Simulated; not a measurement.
# The band structure of PdTe₂

A single layer of PdTe₂ with a hexagonal cell, 2.8 Å from its lowest to its highest nuclei, a = 4.023 Å in the plane. These bands were calculated with the PBE functional (a plane-wave cutoff of 420 eV and 8 × 8 × 1 k-points). Zero is the top of the valence band.

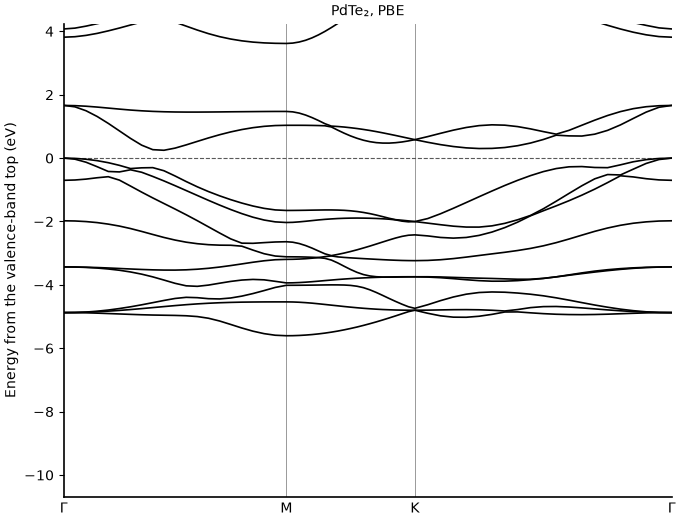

Along this path the valence-band top lies at Γ and the conduction-band bottom between Γ and M (about 45 % of the way from Γ). The gap between them is 0.25 eV and indirect; the smallest vertical gap is 0.57 eV, between Γ and M (about 40 % of the way from Γ). The top valence bands (9 of them) reach down to −5.6 eV. Spin–orbit coupling is left out.

```
point  highest filled (eV)  lowest empty (eV)  difference (eV)
    Γ                 0.00               1.66             1.66
    M                −1.65               1.04             2.69
    K                −2.00               0.58             2.58
```

Cost of the run (SCF and bands, PBE, Te2Pd, 3 atoms, k-mesh 8×8×1, cutoff 420 eV): 4.4 s of wall time on 4 threads of Intel Xeon Platinum 8259CL at 2.50GHz (Skylake/Cascade Lake), shared host.
